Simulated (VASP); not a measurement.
# CeSb: crystal structure

CeSb, tetragonal, space group I4/mmm (No. 139), with a = 4.587 Å and c = 6.518 Å. This is the relaxed structure, by r²SCAN+U in VASP.

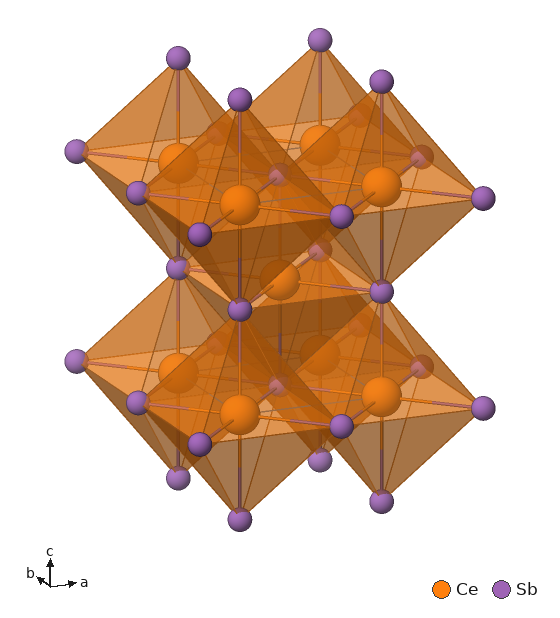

The Ce atoms sit inside the shaded polyhedra. Thin lines mark the conventional cell. Atoms beyond the cell are drawn where they complete the neighbours of those inside.

Each Ce has six Sb neighbours, 3.24–3.26 Å away, at the corners of an octahedron. The CeSb₆ octahedra share edges and corners with one another. Each Sb is bound to six Ce. Taken together, the bonds run through the whole crystal in three dimensions.

With 2 formula units in a cell of 137.2 Å³ the density is 6.34 g/cm³. The relaxed cell's volume is 4.7 % larger than the measured one.

The run (VASP, cell relaxation, r2SCAN+U, spin-polarised, CeSb, 4 atoms, k-mesh 5×5×5, cutoff 400 eV) took 59 min on 4 MPI ranks of Intel Xeon 6975P-C (Granite Rapids), shared host.
